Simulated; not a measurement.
**Run report: SiNH6F, geometry relaxation (part 1 of 2)**

System: SiNH6F, SMILES N.[SiH3]F.
Method: RKS PBE-D4/def2-SVP.

Figures and captions count atoms from 1; the log counts them from 0 in places.

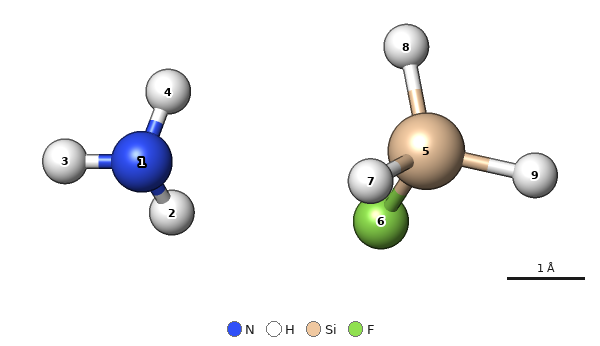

Fig. 1: The starting structure (ball-and-stick view, seen at a tilt; atoms are numbered from 1 in the order of the input).

Input file:
```yaml
crystal:
  periodic: [false, false, false]
  atoms:
    - {symbol: N, position_ang: [0.018900, 0.184500, -2.043200]}
    - {symbol: H, position_ang: [-0.659800, -0.443900, -1.629900]}
    - {symbol: H, position_ang: [0.073900, -0.033400, -3.031700]}
    - {symbol: H, position_ang: [0.920400, -0.033400, -1.634000]}
    - {symbol: Si, position_ang: [-0.021200, 0.147000, 1.696700]}
    - {symbol: F, position_ang: [-0.901500, -1.091000, 1.158800]}
    - {symbol: H, position_ang: [-0.383700, 1.271100, 0.853700]}
    - {symbol: H, position_ang: [1.359100, -0.290300, 1.536000]}
    - {symbol: H, position_ang: [-0.406100, 0.289300, 3.093500]}
basis:
  gaussian: {orbitals: def2-SVP}
hamiltonian: {xc: pbe, dispersion: d4}
relax: {f_tol: 0.03, max_steps: 250}
```

Hardware: 4 threads of Arm Neoverse V1, 23 GiB of memory available, shared host.

Command:
```bash
dft run in.yaml --threads 4 --pin off --events-out ev --progress --plain --max-ram 9574MiB
```

Log:
```
Functional definition: PBE
  name "PBE"
  cite "Perdew, Burke & Ernzerhof, Phys. Rev. Lett. 77, 3865 (1996) doi:10.1103/PhysRevLett.77.3865"
  parent pbe
  parameter kappa = 0.804
  parameter beta = 0.06672455060314922
  exchange = pbe_x(kappa = kappa, mu = beta*pi^2/3)
  correlation = pbe_c(beta = beta)
864 factors; their error is unknown
mean field evaluation 1: about -12160.4992 eV, gradient 6.4e1 eV
mean field evaluation 2: about -12093.5077 eV, gradient 1.3e2 eV
mean field evaluation 4: about -12168.1271 eV, gradient 1.2e1 eV
mean field evaluation 8: about -12168.4134 eV, gradient 2.1e-1 eV
mean field evaluation 16: about -12168.3564 eV, gradient 4.3e-5 eV
mean field -12168.35635592 eV, -447.1788480720 hartree, gradient 4.3e-5 eV, S^2 0.000000; 0 other end points of the search recorded, 0 dependent functions left out
the calculation of the forces begins
reference -12168.35639213 eV, -447.1788494026 hartree; 18, 18 occupied and 58, 58 virtual orbitals, 864 factors
relax step   1: F+E_penalty+E_count = -12168.44884682 eV  Δ(F+E_penalty+E_count) = +0.000e0 eV  max|allowed force component| = 1.019e0 eV/Å  Δτ_max = 0.0000 Å  (25 SCF iters, accepted)
these checks for a lower state are left out or cut short: starts, cluster_reference, orbital_swaps, neighbouring_geometries, increment
864 factors; their error is unknown
mean field -12168.52226821 eV, -447.1849452362 hartree, gradient 1.0e-5 eV, S^2 0.000000; 0 other end points of the search recorded, 0 dependent functions left out
[... from here on the field's lines of each further geometry are left out, up to the last ...]
relax step   2: F+E_penalty+E_count = -12168.62066658 eV  Δ(F+E_penalty+E_count) = -1.718e-1 eV  max|allowed force component| = 6.061e-1 eV/Å  Δτ_max = 0.1953 Å  (26 SCF iters, accepted)
relax step   3: F+E_penalty+E_count = -12168.65469158 eV  Δ(F+E_penalty+E_count) = -3.403e-2 eV  max|allowed force component| = 1.149e0 eV/Å  Δτ_max = 0.1993 Å  (26 SCF iters, accepted)
relax step   4: F+E_penalty+E_count = -12168.71685867 eV  Δ(F+E_penalty+E_count) = -6.217e-2 eV  max|allowed force component| = 9.865e-1 eV/Å  Δτ_max = 0.1922 Å  (26 SCF iters, accepted)
relax step   5: F+E_penalty+E_count = -12168.77358897 eV  Δ(F+E_penalty+E_count) = -5.673e-2 eV  max|allowed force component| = 6.655e-1 eV/Å  Δτ_max = 0.1902 Å  (25 SCF iters, accepted)
relax step   6: F+E_penalty+E_count = -12168.81226921 eV  Δ(F+E_penalty+E_count) = -3.868e-2 eV  max|allowed force component| = 4.891e-1 eV/Å  Δτ_max = 0.1923 Å  (26 SCF iters, accepted)
relax step   7: F+E_penalty+E_count = -12168.82719268 eV  Δ(F+E_penalty+E_count) = -1.492e-2 eV  max|allowed force component| = 2.768e-1 eV/Å  Δτ_max = 0.1965 Å  (26 SCF iters, accepted)
relax step   8: F+E_penalty+E_count = -12168.84007898 eV  Δ(F+E_penalty+E_count) = -1.289e-2 eV  max|allowed force component| = 5.967e-2 eV/Å  Δτ_max = 0.0666 Å  (26 SCF iters, accepted)
relax step   9: F+E_penalty+E_count = -12168.83994519 eV  Δ(F+E_penalty+E_count) = +1.338e-4 eV  max|allowed force component| = 4.746e-1 eV/Å  Δτ_max = 0.1961 Å  (26 SCF iters, rejected (line search))
relax step  10: F+E_penalty+E_count = -12168.84876490 eV  Δ(F+E_penalty+E_count) = -8.686e-3 eV  max|allowed force component| = 1.673e-1 eV/Å  Δτ_max = 0.0954 Å  (26 SCF iters, accepted)
relax step  11: F+E_penalty+E_count = -12168.85279257 eV  Δ(F+E_penalty+E_count) = -4.028e-3 eV  max|allowed force component| = 2.910e-2 eV/Å  Δτ_max = 0.0637 Å  (26 SCF iters, accepted)
relax step  12: F+E_penalty+E_count = -12168.85321782 eV  Δ(F+E_penalty+E_count) = -4.253e-4 eV  max|allowed force component| = 5.113e-2 eV/Å  Δτ_max = 0.0339 Å  (26 SCF iters, accepted)
relax step  13: F+E_penalty+E_count = -12168.85333093 eV  Δ(F+E_penalty+E_count) = -1.131e-4 eV  max|allowed force component| = 4.009e-2 eV/Å  Δτ_max = 0.0158 Å  (27 SCF iters, accepted)
relax step  14: F+E_penalty+E_count = -12168.85355421 eV  Δ(F+E_penalty+E_count) = -2.233e-4 eV  max|allowed force component| = 7.057e-3 eV/Å  Δτ_max = 0.0207 Å  (26 SCF iters, accepted)
relax step  15: F+E_penalty+E_count = -12168.85377724 eV  Δ(F+E_penalty+E_count) = -2.230e-4 eV  max|allowed force component| = 5.773e-2 eV/Å  Δτ_max = 0.0420 Å  (26 SCF iters, accepted)
relax step  16: F+E_penalty+E_count = -12168.85380415 eV  Δ(F+E_penalty+E_count) = -2.691e-5 eV  max|allowed force component| = 1.047e-1 eV/Å  Δτ_max = 0.0483 Å  (26 SCF iters, accepted)
relax step  17: F+E_penalty+E_count = -12168.85432672 eV  Δ(F+E_penalty+E_count) = -5.226e-4 eV  max|allowed force component| = 8.072e-2 eV/Å  Δτ_max = 0.0100 Å  (28 SCF iters, accepted)
relax step  18: F+E_penalty+E_count = -12168.85532113 eV  Δ(F+E_penalty+E_count) = -9.944e-4 eV  max|allowed force component| = 3.112e-2 eV/Å  Δτ_max = 0.0491 Å  (26 SCF iters, accepted)
relax step  19: F+E_penalty+E_count = -12168.83819133 eV  Δ(F+E_penalty+E_count) = +1.713e-2 eV  max|allowed force component| = 6.565e-1 eV/Å  Δτ_max = 0.1975 Å  (26 SCF iters, rejected (line search))
relax step  20: F+E_penalty+E_count = -12168.85549340 eV  Δ(F+E_penalty+E_count) = -1.723e-4 eV  max|allowed force component| = 3.135e-2 eV/Å  Δτ_max = 0.0095 Å  (27 SCF iters, accepted)
relax step  21: F+E_penalty+E_count = -12168.85679600 eV  Δ(F+E_penalty+E_count) = -1.303e-3 eV  max|allowed force component| = 1.288e-1 eV/Å  Δτ_max = 0.0977 Å  (26 SCF iters, accepted)
relax step  22: F+E_penalty+E_count = -12168.85795103 eV  Δ(F+E_penalty+E_count) = -1.155e-3 eV  max|allowed force component| = 1.125e-1 eV/Å  Δτ_max = 0.0354 Å  (26 SCF iters, accepted)
relax step  23: F+E_penalty+E_count = -12168.85871158 eV  Δ(F+E_penalty+E_count) = -7.606e-4 eV  max|allowed force component| = 1.684e-1 eV/Å  Δτ_max = 0.1035 Å  (26 SCF iters, accepted)
relax step  24: F+E_penalty+E_count = -12168.85987200 eV  Δ(F+E_penalty+E_count) = -1.160e-3 eV  max|allowed force component| = 2.531e-1 eV/Å  Δτ_max = 0.0688 Å  (25 SCF iters, accepted)
relax step  25: F+E_penalty+E_count = -12168.86426073 eV  Δ(F+E_penalty+E_count) = -4.389e-3 eV  max|allowed force component| = 4.178e-2 eV/Å  Δτ_max = 0.0589 Å  (26 SCF iters, accepted)
relax step  26: F+E_penalty+E_count = -12168.86509013 eV  Δ(F+E_penalty+E_count) = -8.294e-4 eV  max|allowed force component| = 6.233e-2 eV/Å  Δτ_max = 0.0479 Å  (25 SCF iters, accepted)
relax step  27: F+E_penalty+E_count = -12168.86530837 eV  Δ(F+E_penalty+E_count) = -2.182e-4 eV  max|allowed force component| = 1.549e-1 eV/Å  Δτ_max = 0.0606 Å  (26 SCF iters, accepted)
relax step  28: F+E_penalty+E_count = -12168.86600843 eV  Δ(F+E_penalty+E_count) = -7.001e-4 eV  max|allowed force component| = 6.611e-2 eV/Å  Δτ_max = 0.0099 Å  (27 SCF iters, accepted)
relax step  29: F+E_penalty+E_count = -12168.86624199 eV  Δ(F+E_penalty+E_count) = -2.336e-4 eV  max|allowed force component| = 3.771e-2 eV/Å  Δτ_max = 0.0165 Å  (27 SCF iters, accepted)
the calculation of the forces begins
reference -12168.74783944 eV, -447.1932348259 hartree; 18, 18 occupied and 58, 58 virtual orbitals, 864 factors
relax step  30: F+E_penalty+E_count = -12168.86635275 eV  Δ(F+E_penalty+E_count) = -1.108e-4 eV  max|allowed force component| = 1.575e-3 eV/Å  Δτ_max = 0.0101 Å  (27 SCF iters, accepted)
864 factors; their error is unknown
mean field evaluation 224: about -12145.2896 eV, gradient 1.0e2 eV
```

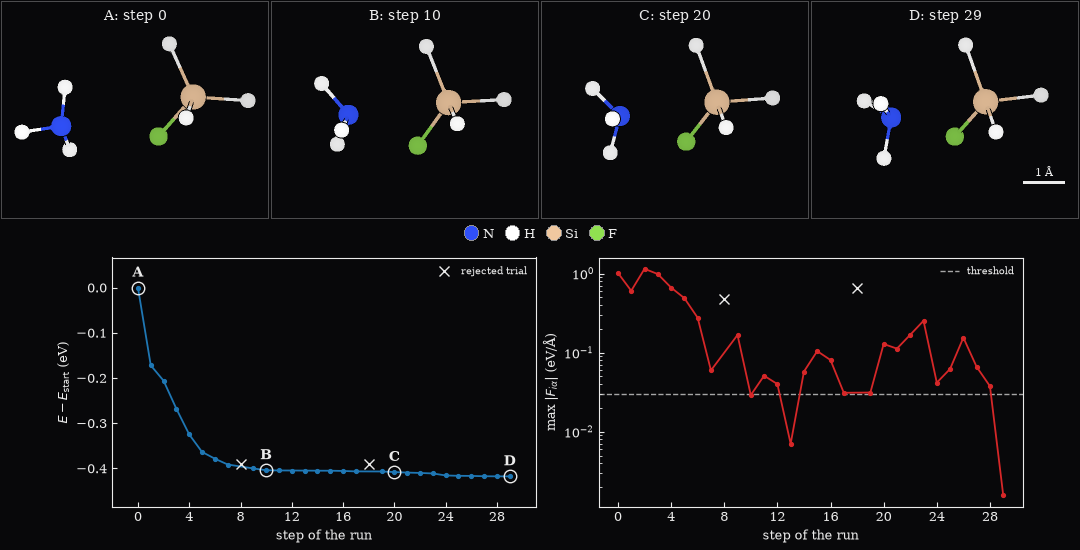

Fig. 2: Frames of the relaxation (ball-and-stick view, seen at a tilt) above the curves, on which the letters mark them (the first geometry is step 0 here and step 1 in the log).

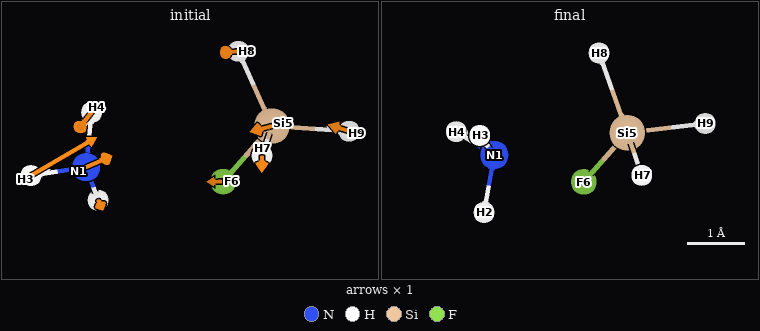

Fig. 3: Before (left) and after (right) the relaxation, at one scale (ball-and-stick view, seen at a tilt). The orange arrows give the displacements, at true length. Over 29 geometry steps the energy falls by 0.418 eV. Largest force component: 1 eV/Å at the start, 0.0016 eV/Å at the end. The line search rejected the trial steps at points 8, 18 (counted from 0) and went back. The largest move after the best rigid fit is that of H3, 1.41 Å. By element the largest moves are H 1.41 Å, N 0.79 Å, Si 0.51 Å, F 0.34 Å. Among the contacts that change: Si5–H9 1.456 → 1.518 Å, Si5–H7 1.451 → 1.503 Å, Si5–H8 1.457 → 1.502 Å, Si5–F6 1.611 → 1.655 Å. Among the angles that change: F6–Si5–H8 104.5° → 115.2°, H7–Si5–H9 114.6° → 104.5°, F6–Si5–H7 105.4° → 115.2°. (Atoms are counted from 1 in the order of the input.)

```
mean field -12168.74780412 eV, -447.1932335280 hartree, gradient 2.4e-5 eV, S^2 0.000000; 1 other end points of the search recorded, 0 dependent functions left out
the calculation of the forces begins
reference -12168.74783944 eV, -447.1932348259 hartree; 18, 18 occupied and 58, 58 virtual orbitals, 864 factors
Total energy: -12168.86638807 eV, -447.1975914077 hartree
Atom 0 at     0.118896    -0.112154    -1.313349 Å, force     0.001349    -0.000465     0.001022 eV/Å
Atom 1 at    -0.818855    -0.309466    -1.687623 Å, force    -0.000593     0.000348    -0.001567 eV/Å
Atom 2 at     0.512118     0.655049    -1.875041 Å, force     0.000277     0.000293     0.000829 eV/Å
Atom 3 at     0.683694    -0.949095    -1.511037 Å, force    -0.001575    -0.000799     0.000366 eV/Å
Atom 4 at    -0.072532     0.174545     1.185144 Å, force     0.000878     0.000912     0.001407 eV/Å
Atom 5 at    -0.719556    -1.312720     0.857113 Å, force     0.000337     0.000615    -0.000965 eV/Å
Atom 6 at    -0.866280     1.344848     0.677180 Å, force    -0.000495    -0.001389    -0.000028 eV/Å
Atom 7 at     1.410878     0.287792     0.975243 Å, force    -0.000210     0.000520    -0.000601 eV/Å
Atom 8 at    -0.248363     0.221101     2.692270 Å, force     0.000031    -0.000034    -0.000462 eV/Å
Dipole moment:     0.153503     0.115474    -0.774155 e Å
```

Trajectory as extended XYZ (Å, eV, eV/Å), 30 frames, from step=1 to step=30:
```
9
Properties=species:S:1:pos:R:3:forces:R:3 step=1 energy=-12168.44885
N     0.0189    0.1845   -2.0432   -0.2339   0.9389   0.2008
H    -0.6598   -0.4439   -1.6299   -0.3264  -0.4966   0.2509
H     0.0739   -0.0334   -3.0317    0.0579  -0.2040  -0.5134
H     0.9204   -0.0334   -1.6340    0.5039  -0.2753   0.1623
Si   -0.0212    0.1470    1.6967   -0.1540  -0.2561  -0.0660
F    -0.9015   -1.0910    1.1588   -0.7492  -1.0191  -0.5524
H    -0.3837    1.2711    0.8537   -0.0269   0.9076  -0.3739
H     1.3591   -0.2903    1.5360    0.9515   0.0408   0.0107
H    -0.4061    0.2893    3.0935   -0.0229   0.3639   0.8810
9
Properties=species:S:1:pos:R:3:forces:R:3 step=2 energy=-12168.62067
N     0.0299    0.1702   -1.8994    0.3271   0.1257  -0.1840
H    -0.6058   -0.5409   -1.5158    0.0022  -0.1286  -0.0929
H    -0.0261    0.1058   -2.9381    0.0512  -0.0826   0.6061
H     0.9843   -0.1438   -1.6346   -0.3715   0.0134  -0.2556
Si   -0.0554    0.1220    1.6158    0.1617   0.3465  -0.0512
F    -0.9346   -1.1127    1.0199   -0.3031  -0.4430  -0.2340
H    -0.3659    1.3346    0.8132   -0.0210   0.1880  -0.0140
H     1.3853   -0.2438    1.4891    0.1978  -0.0282   0.0050
H    -0.4116    0.3084    3.0499   -0.0444   0.0087   0.2207
9
Properties=species:S:1:pos:R:3:forces:R:3 step=3 energy=-12168.65469
N     0.0525    0.1322   -1.7839    0.6281  -0.3949  -0.6514
H    -0.5573   -0.6508   -1.4847    0.0667   0.1625  -0.1763
H    -0.1058    0.2497   -2.8256    0.1858  -0.2164   1.1488
H     1.0229   -0.2747   -1.6936   -0.8543   0.3613  -0.2541
Si   -0.0665    0.1457    1.5685    0.1612   0.3303  -0.1042
F    -0.9341   -1.0853    0.9186   -0.1149  -0.1680  -0.0548
H    -0.3767    1.4047    0.8187   -0.0013  -0.0055   0.1231
H     1.3919   -0.2071    1.4600   -0.0298   0.0075  -0.0151
H    -0.4271    0.2854    3.0218   -0.0414  -0.0767  -0.0160
9
Properties=species:S:1:pos:R:3:forces:R:3 step=4 energy=-12168.71686
N     0.1119    0.0614   -1.7003    0.5122  -0.2844  -0.8369
H    -0.5273   -0.7207   -1.4810    0.0069   0.1083  -0.0198
H    -0.1506    0.3658   -2.6792    0.3097  -0.3149   0.9865
H     1.0463   -0.4166   -1.8041   -0.7850   0.4398  -0.0390
Si   -0.0751    0.1834    1.5378    0.1228   0.2009  -0.2024
F    -0.9330   -1.0341    0.8476   -0.1474  -0.1733  -0.0023
H    -0.4225    1.4788    0.8756    0.0012   0.0310   0.1106
H     1.3831   -0.1492    1.4057    0.0112   0.0436  -0.0029
H    -0.4329    0.2310    2.9977   -0.0317  -0.0511   0.0062
9
Properties=species:S:1:pos:R:3:forces:R:3 step=5 energy=-12168.77359
N     0.1896    0.0075   -1.6344    0.2654  -0.1615  -0.6655
H    -0.5062   -0.7307   -1.4466    0.0246   0.0158   0.0538
H    -0.1481    0.4635   -2.5160    0.2965  -0.2594   0.6003
H     1.0499   -0.5212   -1.9151   -0.5627   0.3724   0.1245
Si   -0.0924    0.1974    1.4950    0.2110   0.1441  -0.1782
F    -0.9626   -1.0299    0.8394   -0.1806  -0.1808  -0.0377
H    -0.4889    1.5027    0.8871   -0.0185   0.0580   0.0427
H     1.3667   -0.1064    1.3271    0.0095   0.0481  -0.0042
H    -0.4079    0.2169    2.9634   -0.0452  -0.0366   0.0643
9
Properties=species:S:1:pos:R:3:forces:R:3 step=6 energy=-12168.81227
N     0.2230   -0.0449   -1.5517   -0.0153  -0.0225  -0.4891
H    -0.4956   -0.7766   -1.4299    0.0454   0.0798   0.0364
H    -0.1242    0.5410   -2.3416    0.1832  -0.2381   0.4117
H     1.0402   -0.5527   -1.9412   -0.2054   0.1843   0.1288
Si   -0.0973    0.2061    1.4332    0.2024   0.0742  -0.1798
F    -0.9969   -1.0229    0.8151   -0.1586  -0.1506  -0.0010
H    -0.5301    1.5214    0.8716   -0.0071   0.0558   0.0006
H     1.3611   -0.0818    1.2343   -0.0146   0.0474   0.0226
H    -0.3802    0.2103    2.9102   -0.0300  -0.0303   0.0699
9
Properties=species:S:1:pos:R:3:forces:R:3 step=7 energy=-12168.82719
N     0.1914   -0.1079   -1.5023   -0.1329  -0.1361   0.0766
H    -0.5113   -0.8589   -1.6001    0.0999   0.1289   0.0786
H    -0.0897    0.6235   -2.1666   -0.0456   0.0799  -0.0348
H     1.0622   -0.4976   -1.8833    0.0870  -0.0433  -0.0029
Si   -0.0943    0.2043    1.4012   -0.0931  -0.1553  -0.2768
F    -1.0437   -1.0417    0.8763    0.0428   0.0729   0.1055
H    -0.5369    1.5064    0.8082    0.0125   0.0351   0.0422
H     1.3561   -0.0911    1.1741    0.0262   0.0248   0.0400
H    -0.3337    0.2629    2.8925    0.0032  -0.0070  -0.0284
9
Properties=species:S:1:pos:R:3:forces:R:3 step=8 energy=-12168.84008
N     0.1994   -0.0971   -1.4681   -0.0241  -0.0121   0.0478
H    -0.5089   -0.8400   -1.5362   -0.0133  -0.0123   0.0146
H    -0.0905    0.6344   -2.1310   -0.0159   0.0171   0.0224
H     1.0646   -0.4965   -1.8558    0.0158  -0.0125   0.0242
Si   -0.0983    0.1908    1.3509    0.0420   0.0246  -0.0362
F    -1.0612   -1.0622    0.8790    0.0122   0.0076  -0.0597
H    -0.5373    1.5018    0.7764   -0.0294   0.0139   0.0001
H     1.3566   -0.0930    1.1393    0.0151  -0.0209   0.0111
H    -0.3243    0.2619    2.8455   -0.0023  -0.0056  -0.0244
```

The run behind this (9 atoms in its input) took 21 s of wall time on 4 threads of Arm Neoverse V1. The machine was shared, and the program was a development build.
